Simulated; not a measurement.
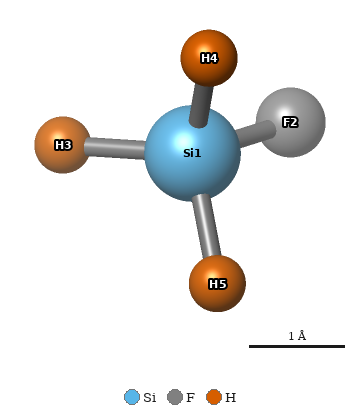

*The input geometry (ball-and-stick view, seen at a tilt; atoms are numbered from 1 in the order of the input).*

## SiH3F: single-point calculation

- system: SiH3F
- method: RKS r2SCAN-D4/def2-TZVPPD

The input adds 3 ghost centres (basis functions without nuclei or electrons, not drawn) at the places of a partner molecule, so the energy is that in the basis of the pair. The geometry: rigid move from PBE0-D4/def2-TZVP.

## Input file
```yaml
crystal:
  periodic: [false, false, false]
  atoms:
    - {symbol: Si, position_ang: [-0.036359, 0.067330, -1.405212]}
    - {symbol: F, position_ang: [0.733404, 1.208030, -0.579938]}
    - {symbol: H, position_ang: [0.267139, 0.285868, -2.840681]}
    - {symbol: H, position_ang: [-1.489536, 0.199733, -1.158365]}
    - {symbol: H, position_ang: [0.465260, -1.255319, -0.968978]}
basis:
  gaussian:
    orbitals: "def2-TZVPPD.json"
    ghost_atoms:
      - {symbol: Se, position_ang: [-0.617651, -0.541500, 6.287885]}
      - {symbol: H, position_ang: [0.213259, 0.590151, 5.862827]}
      - {symbol: H, position_ang: [0.564688, -1.399400, 6.421070]}
hamiltonian: {xc: r2scan, dispersion: d4}
```

Command:
```bash
dft run in.yaml --threads 4 --pin off --events-out ev --progress --plain --max-ram 9574MiB
```

## Output
```
Functional definition: r2SCAN
  name "r2SCAN"
  cite "Furness, Kaplan, Ning, Perdew & Sun, J. Phys. Chem. Lett. 11, 8208 (2020) doi:10.1021/acs.jpclett.0c02405"
  cite "Furness, Kaplan, Ning, Perdew & Sun, J. Phys. Chem. Lett. 11, 9248 (2020) doi:10.1021/acs.jpclett.0c03077"
  parent r2scan
  parameter k0 = 0.174
  parameter k1 = 0.065
  parameter a1 = 4.9479
  exchange = r2scan_x(k0 = k0, k1 = k1, a1 = a1)
  correlation = r2scan_c
1198 factors; their error is unknown
mean field evaluation 1: about -10642.8310 eV, gradient 3.3e1 eV
mean field evaluation 2: about -10639.6941 eV, gradient 5.8e1 eV
mean field evaluation 4: about -10644.3547 eV, gradient 8.4e-1 eV
mean field evaluation 8: about -10644.3408 eV, gradient 2.5e-1 eV
mean field -10644.34082078 eV, -391.1723101704 hartree, gradient 2.4e-5 eV, S^2 0.000000; 0 other end points of the search recorded, 0 dependent functions left out
reference -10644.34083438 eV, -391.1723106700 hartree; 13, 13 occupied and 217, 217 virtual orbitals, 1198 factors
Total energy: -10644.35134981 eV, -391.1726971052 hartree
```

## Results in brief

- outcome: converged
- total energy: −10644.3513 eV
- mean-field energy: −10644.3408 eV
- dispersion energy: −0.0105 eV
- SCF solution under orbital rotations: stable
- hardware: 4 threads of Intel Xeon, 15 GiB of memory available, shared host
- wall time: 1.2 s (CPU time 4 s)
- peak memory: 0.46 GiB
